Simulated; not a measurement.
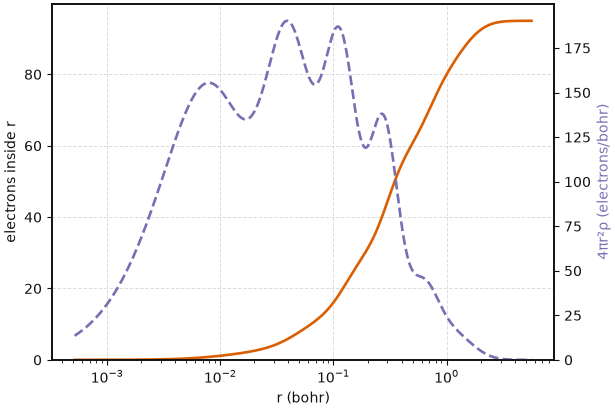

The Bk²⁺ ion in the configuration [Rn] 5f9 (5f5/2: 6, 5f7/2: 3). The calculation used the in-house radial solver at this level: Dirac Kohn-Sham, PBEsol, spin-unpolarised, spherical densities, point nucleus.

```
Z 97
configuration [Rn] 5f9
relativity Dirac
functional pbe_sol,pbe_sol
spin unpolarised
j_filling energy
nucleus point
c 137.035999084
```

The plot shows the number of electrons inside radius r (solid) and the radial density 4πr²ρ (dashed).

Describe it and give its main numbers.

Answer. The count levels off at 95 electrons. Half of them lie within 0.325 bohr, 90 % within 1.28 bohr and 99 % within 2.47 bohr. The radial density has minima at 0.0167, 0.0684 and 0.192 bohr, where the count stands at 2.1, 10.8 and 30.2; these part the shells that the density resolves.

Time and hardware: the run behind this took 0.23 s of wall time on one thread (processor not recorded).
